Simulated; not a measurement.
# Al₃Pt₂: a line through an energy map

One line of a two-coordinate grid on Al3Pt2 (P-3m1, No. 164; 5 atoms in the cell): strain +e along z and -e/2 along x and y is varied, at amplitude of mode 14 (319 cm⁻¹) = −0.105 Å.

Method: DFT PBE, scalar-relativistic, plane waves, PAW.

5 further runs of the same task are left out: 5 set aside as unsound or not needed.

### 1 The system as given

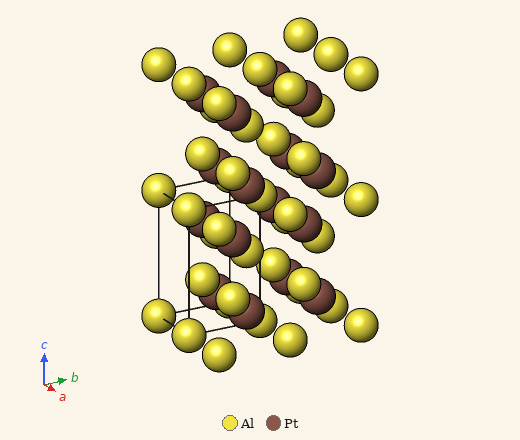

Start, viewed slightly off an axis; aluminium yellow, platinum brown. 2×2×2 cells are drawn. Atoms on the faces are drawn again on the opposite ones.

Coordinates:

```cif
data_structure
_symmetry_space_group_name_H-M 'P 1'
_symmetry_Int_Tables_number 1
_cell_length_a 4.2418
_cell_length_b 4.2418
_cell_length_c 5.2316
_cell_angle_alpha 90.000
_cell_angle_beta 90.000
_cell_angle_gamma 120.000
_cell_volume 81.52
loop_
_atom_site_label
_atom_site_type_symbol
_atom_site_fract_x
_atom_site_fract_y
_atom_site_fract_z
_atom_site_occupancy
Al1 Al 0.00000 0.00000 0.00000 1
Al2 Al 0.33333 0.66667 0.64690 1
Al3 Al 0.66667 0.33333 0.35310 1
Pt1 Pt 0.33333 0.66667 0.16688 1
Pt2 Pt 0.66667 0.33333 0.83312 1
```

It goes back to an entry of the Materials Project, which need not be the stable form.

This cell was relaxed beforehand with the same method: volume 16.30 Å³/atom, gap on the mesh none (metal).

### 2 What is varied

The energy is mapped over a normal mode and a strain (zone-centre modes of the cell shown) (x along [1 0 0], y along [1 2 0], z along [0 0 1] of the conventional cell).

First coordinate, amplitude of mode 14 (319 cm⁻¹), largest displacement in the unstrained cell: 11 values from −0.262 Å. Second coordinate, strain +e along z and -e/2 along x and y: 7 values from −7.00 %.

Nothing else is relaxed (the pattern is fixed in fractional coordinates). Energies count from the relaxed high-symmetry cell. Points are written as (first, second).

The modes come from a phonon run on the reference cell, made beforehand.

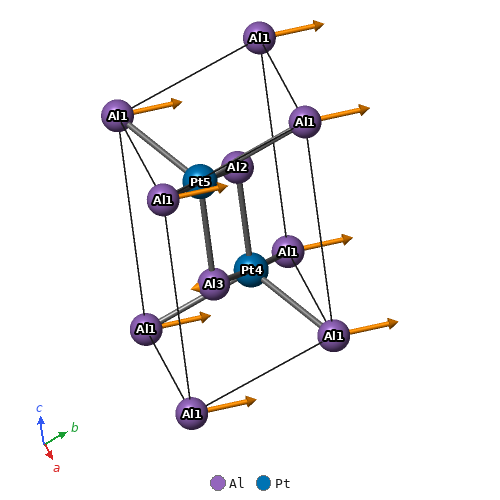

The reference structure; orange arrows give the pattern of the mode.

Displacement patterns for an amplitude of 1 (Å):

| atom | x1 | y1 | z1 |
| --- | --- | --- | --- |
| Al1 | 0.000 | 1.000 | 0.000 |
| Al2 | 0.000 | -0.156 | 0.000 |
| Al3 | 0.000 | -0.156 | 0.000 |
| Pt4 | 0.000 | -0.048 | 0.000 |
| Pt5 | 0.000 | -0.048 | 0.000 |

### 3 Grid point (−0.105 Å, −7.00 %)

Input file input.yaml:

```yaml
crystal:
  lattice:
    - [4.3902156112, 0.0, 0.0]
    - [-2.1951078056, 3.8020382474, 0.0]
    - [0.0, 0.0, 4.8653519824]
  atoms:
    - { symbol: Al, position: [-0.0142644541, -0.0285289082, 0.0] }
    - { symbol: Al, position: [0.3355521787, 0.6711043574, 0.6469027883] }
    - { symbol: Al, position: [0.668885512, 0.3377710241, 0.3530972117] }
    - { symbol: Pt, position: [0.3340128898, 0.6680257796, 0.1668829328] }
    - { symbol: Pt, position: [0.6673462231, 0.3346924463, 0.8331170672] }
basis:
  ecutwfc: 420
kpoints:
  mp_grid: { grid: [12, 12, 8] }
hamiltonian:
  xc: pbe
  pseudopotentials: { kind: paw }
scf:
  occupations: { method: gaussian, width: 0.15 }
output:
  forces: true
  stress: true
  eigenvalues: true
```

Run with:

```bash
$ dft run input.yaml --threads 4 --pin off --max-ram 8192MiB --backend cpu --events-out ev --progress --plain --runs-dir out
```

What it wrote (excerpt; [...] marks lines left out):

```text
Warning: RAYON_NUM_THREADS=4 ignored (pool sized by the plan → 4); use --threads N
[...]
Pseudopotentials: kind: paw
Pseudopotential: Al, paw, valence charge 3, recommended cutoff 420 eV (normal), Al.paw
Pseudopotential: Pt, paw, valence charge 18, recommended cutoff 420 eV (normal), Pt.paw
Functional definition: PBE
[...]
Crystal: 5 atoms, lattice volume = 81.211 Å³
Basis set: ecut = 420 eV, 1583 PW (Γ), exchange–correlation on 60×60×72 points (8 copies of the dense FFT grid, shifted against one another)
Bands: 28, of which v1, the nominal top of the filled ones, is band 23 counted from 1 (22 counted from 0)
Symmetry: 2 space group operations
Space group: Cm (ITA 8), of the structure as read, at distance tolerance 4.3e-5 Å
k-points: 320 of 1152 (time reversal used)
[...]
SCF iter   1: F=—  HF=-26662.955119 eV  |F-HF|=—  |Δ(HF+E_count)|=         —  Δρ=4.26e-3  dr2=1.84e-2  ethr=1.77e-3  ⟨swp⟩=6.3  Hψ=40438  notcnv=0
[...]
SCF iter   7: F=-26662.952702 eV  HF=-26662.952702 eV  |F-HF|=6.65e-9  |Δ(HF+E_count)|=   1.12e-7  Δρ=6.79e-6  dr2=5.85e-8  ethr=2.22e-10  ⟨swp⟩=8.5  Hψ=38935  notcnv=0
[...]
SCF converged after 7 iterations
Free energy (F): -26662.952702 eV
[...]
E sigma→0 (E₀):  -26662.946101 eV
Entropy (-TS):   -0.013203 eV (-2.641 meV/atom)
Fermi energy:    13.393365 eV
[...]
--- Forces (eV/Å), atoms counted from 1 ---
  atom   1  Al     0.00000000     0.87506010     0.00506541
  atom   2  Al     0.00000000    -0.14369468     0.65662728
  atom   3  Al     0.00000000    -0.15919248    -0.65475387
  atom   4  Pt     0.00000000    -0.22079475    -0.97102232
  atom   5  Pt     0.00000000    -0.35136832     0.96402409
[...]
--- Stress (GPa, compression-positive) ---
       -5.109296      -0.000000      -0.000000
       -0.000000      -4.686989       0.144703
       -0.000000       0.144701      22.079124
  P = ⅓ Tr σ = 4.0943 GPa (40.943 kbar)
--- Band table (eV; the first three rows and the last of 320) ---
  k-point 0: bands = ["-85.5609", "-85.5561", "-39.8896", "-39.8541", "-39.7994", "-39.7987", "-39.7320", "-39.7320", "2.6013", "6.5745", "7.7563", "7.8530", "8.0195", "8.4228", "8.4322", "9.5220", "9.5303", "10.5538", "10.5558", "11.1135", "11.6163", "14.3738", "14.3855", "15.7687", [...]
[...]
```

It took 29 s on 4 threads of Arm Neoverse N1, shared host; peak memory 0.76 GiB.

That is 0.517 eV from the zero.

### 4 Point (−0.105 Å, −4.67 %)

Edit input.yaml of step 3 so:

```diff
@@ -2,5 +2,5 @@
   lattice:
-    - [4.3902156112, 0.0, 0.0]
-    - [-2.1951078056, 3.8020382474, 0.0]
-    - [0.0, 0.0, 4.8653519824]
+    - [4.3407991747, 0.0, 0.0]
+    - [-2.1703995873, 3.759242358, 0.0]
+    - [0.0, 0.0, 4.98724736]
   atoms:
```

Run with:

```bash
$ dft run input.yaml --threads 4 --pin off --max-ram 8192MiB --backend cpu --events-out ev --progress --plain --runs-dir out
```

What it wrote (excerpt; [...] marks lines left out):

```text
Warning: RAYON_NUM_THREADS=4 ignored (pool sized by the plan → 4); use --threads N
[...]
Pseudopotentials: kind: paw
Pseudopotential: Al, paw, valence charge 3, recommended cutoff 420 eV (normal), Al.paw
Pseudopotential: Pt, paw, valence charge 18, recommended cutoff 420 eV (normal), Pt.paw
Functional definition: PBE
[...]
Crystal: 5 atoms, lattice volume = 81.382 Å³
Basis set: ecut = 420 eV, 1595 PW (Γ), exchange–correlation on 60×60×72 points (8 copies of the dense FFT grid, shifted against one another)
Bands: 28, of which v1, the nominal top of the filled ones, is band 23 counted from 1 (22 counted from 0)
Symmetry: 2 space group operations
Space group: Cm (ITA 8), of the structure as read, at distance tolerance 4.3e-5 Å
k-points: 320 of 1152 (time reversal used)
[...]
SCF iter   1: F=—  HF=-26663.222968 eV  |F-HF|=—  |Δ(HF+E_count)|=         —  Δρ=4.27e-3  dr2=1.84e-2  ethr=1.77e-3  ⟨swp⟩=6.2  Hψ=40131  notcnv=0
[...]
SCF iter   7: F=-26663.220696 eV  HF=-26663.220696 eV  |F-HF|=9.64e-9  |Δ(HF+E_count)|=   1.57e-8  Δρ=3.22e-6  dr2=1.53e-8  ethr=2.22e-10  ⟨swp⟩=8.2  Hψ=37788  notcnv=0
[...]
SCF converged after 7 iterations
Free energy (F): -26663.220696 eV
[...]
E sigma→0 (E₀):  -26663.214376 eV
Entropy (-TS):   -0.012641 eV (-2.528 meV/atom)
Fermi energy:    13.352802 eV
[...]
--- Forces (eV/Å), atoms counted from 1 ---
  atom   1  Al     0.00000000     0.94104303     0.00579047
  atom   2  Al    -0.00000000    -0.15046938     0.37794103
  atom   3  Al    -0.00000000    -0.16395229    -0.37618091
  atom   4  Pt    -0.00000000    -0.24538887    -0.58586852
  atom   5  Pt    -0.00000000    -0.38122875     0.57831101
[...]
--- Stress (GPa, compression-positive) ---
       -3.580478       0.000000       0.000000
        0.000000      -3.167665       0.168722
        0.000000       0.168721      13.247655
  P = ⅓ Tr σ = 2.1665 GPa (21.665 kbar)
--- Band table (eV; the first three rows and the last of 320) ---
[... band rows left out ...]
[...]
```

It took 28 s on 4 threads of Arm Neoverse N1, shared host; peak memory 0.76 GiB.

Energy on the map's scale: 0.249 eV.

### 5 Point (−0.105 Å, −2.33 %)

Edit input.yaml of step 4 so:

```diff
@@ -2,5 +2,5 @@
   lattice:
-    - [4.3407991747, 0.0, 0.0]
-    - [-2.1703995873, 3.759242358, 0.0]
-    - [0.0, 0.0, 4.98724736]
+    - [4.2911706504, 0.0, 0.0]
+    - [-2.1455853252, 3.7162627952, 0.0]
+    - [0.0, 0.0, 5.1096658938]
   atoms:
```

Run with:

```bash
$ dft run input.yaml --threads 4 --pin off --max-ram 8192MiB --backend cpu --events-out ev --progress --plain --runs-dir out
```

What it wrote (excerpt; [...] marks lines left out):

```text
[...]
SCF converged after 6 iterations
Free energy (F): -26663.366773 eV
[...]
E sigma→0 (E₀):  -26663.360871 eV
Entropy (-TS):   -0.011803 eV (-2.361 meV/atom)
Fermi energy:    13.360372 eV
[...]
--- Forces (eV/Å), atoms counted from 1 ---
  atom   1  Al     0.00000000     1.00827706     0.00650588
  atom   2  Al     0.00000000    -0.15618978     0.16116031
  atom   3  Al     0.00000000    -0.16757381    -0.15954578
  atom   4  Pt     0.00000000    -0.27171118    -0.25211378
  atom   5  Pt     0.00000000    -0.41275561     0.24398513
[...]
--- Stress (GPa, compression-positive) ---
       -1.729263      -0.000000      -0.000000
       -0.000000      -1.324011       0.190893
       -0.000000       0.190893       5.986084
  P = ⅓ Tr σ = 0.9776 GPa (9.776 kbar)
--- Band table (eV; the first three rows and the last of 320) ---
  k-point 0: bands = ["-85.6138", "-85.6089", "-39.8994", "-39.8712", "-39.8654", "-39.8511", "-39.7975", "-39.7970", "2.5589", "6.5009", "7.6411", "7.7571", "7.8846", "8.3855", "8.3963", "9.4731", "9.4826", "10.6160", "10.6186", "10.8462", "11.3802", "14.6537", "14.6645", "16.1329", [...]
[...]
```

It took 26 s on 4 threads of Arm Neoverse N1, shared host; peak memory 0.76 GiB.

That is 0.103 eV from the zero.

### 6 Variant: occupations.method cold, occupations.width 0.025, n_extra_bands 2, ecutwfc left out

Edit input.yaml of step 5 so:

```diff
@@ -11,4 +11,2 @@
     - { symbol: Pt, position: [0.6673462231, 0.3346924463, 0.8331170672] }
-basis:
-  ecutwfc: 420
 kpoints:
@@ -19,6 +17,7 @@
 scf:
-  occupations: { method: gaussian, width: 0.15 }
+  occupations: { method: cold, width: 0.025 }
+  n_extra_bands: 2
 output:
   forces: true
+  eigenvalues: true
   stress: true
-  eigenvalues: true
```

Run with:

```bash
$ dft run input.yaml --threads 4 --pin off --max-ram 8192MiB --backend cpu --events-out ev --progress --plain --runs-dir out
```

What it wrote (excerpt; [...] marks lines left out):

```text
Warning: RAYON_NUM_THREADS=4 ignored (pool sized by the plan → 4); use --threads N
scf.n_extra_bands = 2 over 23 filled bands (N_el = 45.0): the run solves 25 bands
[...]
Pseudopotentials: kind: paw
Pseudopotential: Al, paw, valence charge 3, recommended cutoff 420 eV (normal), Al.paw
Pseudopotential: Pt, paw, valence charge 18, recommended cutoff 420 eV (normal), Pt.paw
Functional definition: PBE
[...]
Crystal: 5 atoms, lattice volume = 81.484 Å³
Basis set: ecut = 420 eV, 1583 PW (Γ), exchange–correlation on 60×60×72 points (8 copies of the dense FFT grid, shifted against one another)
Bands: 25, of which v1, the nominal top of the filled ones, is band 23 counted from 1 (22 counted from 0)
Symmetry: 2 space group operations
Space group: Cm (ITA 8), of the structure as read, at distance tolerance 4.3e-5 Å
k-points: 320 of 1152 (time reversal used)
[...]
SCF converged after 6 iterations
Stability not checked: this state was not tested for a lower state beside it, because cold or Methfessel-Paxton smearing, or corrected tetrahedra, fill the levels in a way that the test cannot read (fill_not_monotonic; see scf.lower_state_search)
Free energy (F): -26663.360335 eV
[...]
E sigma→0 (E₀):  -26663.360335 eV
Entropy (-TS):   0.000001 eV (0.000 meV/atom)
Fermi energy:    13.361639 eV
[...]
--- Forces (eV/Å), atoms counted from 1 ---
  atom   1  Al     0.00000000     1.01022104     0.00654915
  atom   2  Al     0.00000000    -0.15594634     0.16632031
  atom   3  Al     0.00000000    -0.16609011    -0.16459749
  atom   4  Pt     0.00000000    -0.27388871    -0.25078261
  atom   5  Pt     0.00000000    -0.41425727     0.24253999
[...]
--- Stress (GPa, compression-positive) ---
       -1.765058      -0.000000      -0.000000
       -0.000000      -1.373274       0.198946
       -0.000000       0.198945       6.014324
  P = ⅓ Tr σ = 0.9587 GPa (9.587 kbar)
--- Band table (eV; the first three rows and the last of 320) ---
[... band rows left out ...]
[...]
```

It took 23 s on 4 threads of Arm Neoverse N1, shared host; peak memory 0.71 GiB.

| run | ending | energy change | pressure (GPa) | gap (eV) | force (eV/Å) | cycles | time |
| --- | --- | --- | --- | --- | --- | --- | --- |
| step 5 | converged | 0 | 1.0 | 0.00 | 1.01 | 6 | 26 s |
| variant | converged | +0.1 meV/atom (σ→0) | 1.0 | 0.00 | 1.01 | 6 | 23 s |

Changing the smearing and band count hardly moves the energy: +0.1 meV/atom.

### 7 Point (−0.105 Å, 0.00 %)

Edit input.yaml of step 5 so:

```diff
@@ -2,5 +2,5 @@
   lattice:
-    - [4.2911706504, 0.0, 0.0]
-    - [-2.1455853252, 3.7162627952, 0.0]
-    - [0.0, 0.0, 5.1096658938]
+    - [4.2417542138, 0.0, 0.0]
+    - [-2.1208771069, 3.6734669057, 0.0]
+    - [0.0, 0.0, 5.2315612714]
   atoms:
@@ -24 +24,5 @@
   eigenvalues: true
+  write_density: true
+  write_potential: true
+  elf: true
+  volumetric_format: npy
```

Run with:

```bash
$ dft run input.yaml --threads 4 --pin off --max-ram 8192MiB --backend cpu --events-out ev --progress --plain --runs-dir out
```

What it wrote (excerpt; [...] marks lines left out):

```text
Warning: RAYON_NUM_THREADS=4 ignored (pool sized by the plan → 4); use --threads N
[...]
Pseudopotentials: kind: paw
Pseudopotential: Al, paw, valence charge 3, recommended cutoff 420 eV (normal), Al.paw
Pseudopotential: Pt, paw, valence charge 18, recommended cutoff 420 eV (normal), Pt.paw
Functional definition: PBE
[...]
Crystal: 5 atoms, lattice volume = 81.518 Å³
Basis set: ecut = 420 eV, 1595 PW (Γ), exchange–correlation on 60×60×72 points (8 copies of the dense FFT grid, shifted against one another)
Bands: 28, of which v1, the nominal top of the filled ones, is band 23 counted from 1 (22 counted from 0)
Symmetry: 2 space group operations
Space group: Cm (ITA 8), of the structure as read, at distance tolerance 4.3e-5 Å
k-points: 320 of 1152 (time reversal used)
[...]
SCF iter   1: F=—  HF=-26663.410853 eV  |F-HF|=—  |Δ(HF+E_count)|=         —  Δρ=4.12e-3  dr2=1.87e-2  ethr=1.77e-3  ⟨swp⟩=6.1  Hψ=40054  notcnv=0
[...]
SCF iter   6: F=-26663.408880 eV  HF=-26663.408880 eV  |F-HF|=2.57e-9  |Δ(HF+E_count)|=   9.14e-9  Δρ=5.72e-6  dr2=2.84e-8  ethr=2.22e-10  ⟨swp⟩=13.2  Hψ=69030  notcnv=0
[...]
SCF converged after 6 iterations
Free energy (F): -26663.408880 eV
[...]
E sigma→0 (E₀):  -26663.402911 eV
Entropy (-TS):   -0.011939 eV (-2.388 meV/atom)
Fermi energy:    13.395794 eV
[...]
--- Forces (eV/Å), atoms counted from 1 ---
  atom   1  Al     0.00000000     1.07557250     0.00721166
  atom   2  Al    -0.00000000    -0.16050278    -0.00673002
  atom   3  Al     0.00000000    -0.17007022     0.00821759
  atom   4  Pt     0.00000000    -0.29909830     0.03495496
  atom   5  Pt    -0.00000000    -0.44586107    -0.04366246
[...]
--- Stress (GPa, compression-positive) ---
        0.309714      -0.000000       0.000000
       -0.000000       0.708748       0.212045
        0.000000       0.212045       0.299656
  P = ⅓ Tr σ = 0.4394 GPa (4.394 kbar)
--- Band table (eV; the first three rows and the last of 320) ---
[... band rows left out ...]
[...]
```

Run time: 36 s. Hardware: 4 threads of Arm Neoverse N1, shared host; peak memory 0.77 GiB.

The maps below are laid out on this run's own conventional cell (a, b, c = 7.347, 4.242, 5.232 Å).

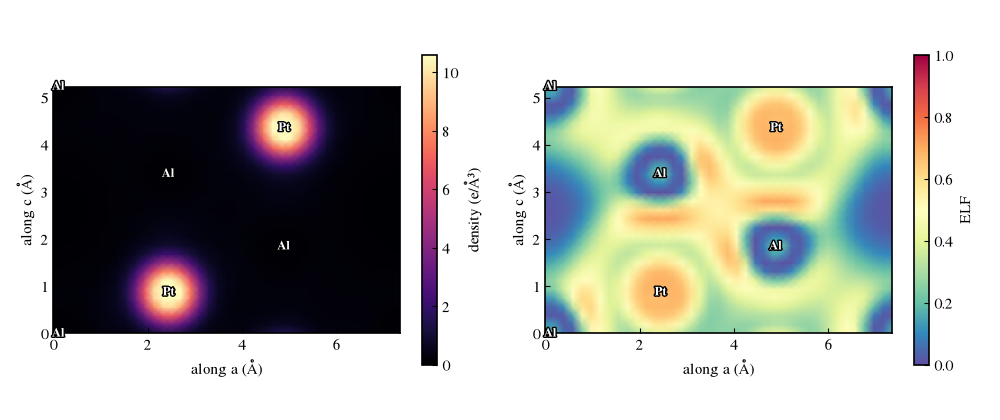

Density (left) and ELF (right) in a lattice plane of the grid's cell (edges 7.35 and 5.23 Å, at 0.000 of the third edge), which holds Al and Pt. Only atoms in the plane are labelled. Both are smooth fields of the valence electrons: close to the nuclei they are not physical.

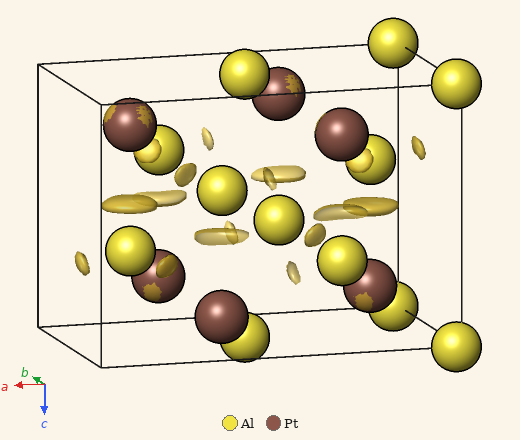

Surface of ELF = 0.65, drawn in one cell.

Maxima of ELF outside the ion cores: 0.71 on the Al–Pt line, 1.0 Å from Al.

Energy on the map's scale: 0.060 eV.

### 8 Grid point (−0.105 Å, 2.33 %)

Edit input.yaml of step 7 so:

```diff
@@ -2,5 +2,5 @@
   lattice:
-    - [4.2417542138, 0.0, 0.0]
-    - [-2.1208771069, 3.6734669057, 0.0]
-    - [0.0, 0.0, 5.2315612714]
+    - [4.1923377772, 0.0, 0.0]
+    - [-2.0961688886, 3.6306710163, 0.0]
+    - [0.0, 0.0, 5.353456649]
   atoms:
```

Run with:

```bash
$ dft run input.yaml --threads 4 --pin off --max-ram 8192MiB --backend cpu --events-out ev --progress --plain --runs-dir out
```

What it wrote (excerpt; [...] marks lines left out):

```text
[...]
SCF converged after 6 iterations
Free energy (F): -26663.370059 eV
[...]
E sigma→0 (E₀):  -26663.364311 eV
Entropy (-TS):   -0.011497 eV (-2.299 meV/atom)
Fermi energy:    13.431463 eV
[...]
--- Forces (eV/Å), atoms counted from 1 ---
  atom   1  Al     0.00000000     1.14237068     0.00793222
  atom   2  Al    -0.00000000    -0.16357690    -0.14064894
  atom   3  Al     0.00000000    -0.17141097     0.14202831
  atom   4  Pt     0.00000000    -0.32735796     0.28593025
  atom   5  Pt    -0.00000000    -0.47999063    -0.29523511
[...]
--- Stress (GPa, compression-positive) ---
        2.336493      -0.000000       0.000000
       -0.000000       2.727353       0.233014
        0.000000       0.233015      -3.709670
  P = ⅓ Tr σ = 0.4514 GPa (4.514 kbar)
--- Band table (eV; the first three rows and the last of 320) ---
  k-point 0: bands = ["-85.6262", "-85.6213", "-39.8962", "-39.8880", "-39.8841", "-39.8400", "-39.8200", "-39.8186", "2.5496", "6.3848", "7.5246", "7.7109", "7.7824", "8.3877", "8.3995", "9.4332", "9.4432", "10.6658", "10.6687", "10.6721", "11.2130", "15.0067", "15.0163", "16.5277", [...]
[...]
```

Wall time 35 s (4 threads of Arm Neoverse N1, shared host); peak memory 0.78 GiB.

Axes a, b and c in the maps are those of this run's conventional cell (a, b, c = 7.261, 4.192, 5.353 Å).

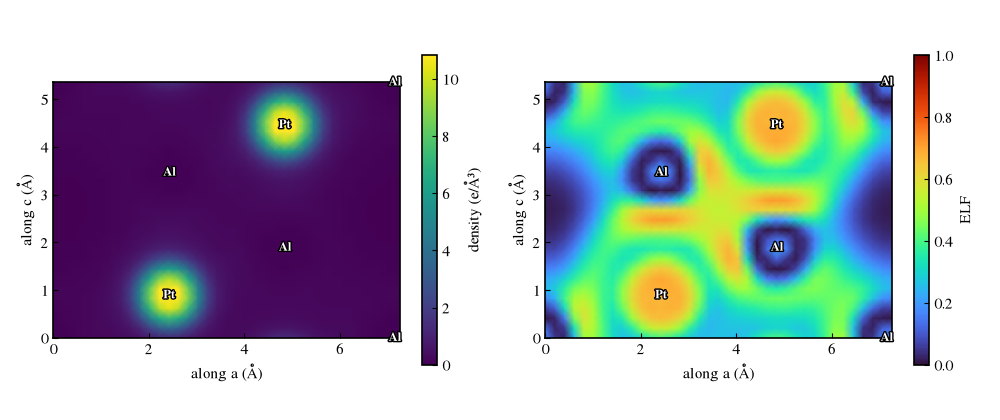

Density (left) and ELF (right) in a lattice plane of the grid's cell (edges 7.26 and 5.35 Å, at 0.000 of the third edge), which holds Al and Pt. Only atoms in the plane are labelled. Both are smooth fields of the valence electrons: close to the nuclei they are not physical.

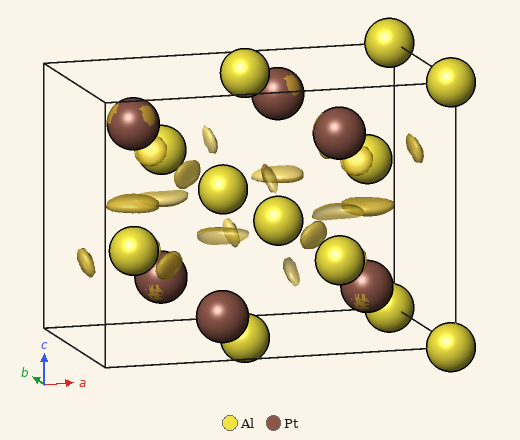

Surface of ELF = 0.65, drawn in one cell.

The highest ELF values outside the cores: 0.71 on the Al–Pt line, 1.0 Å from Al.

On the map this point reads 0.099 eV.

[end of part 1 of 2]
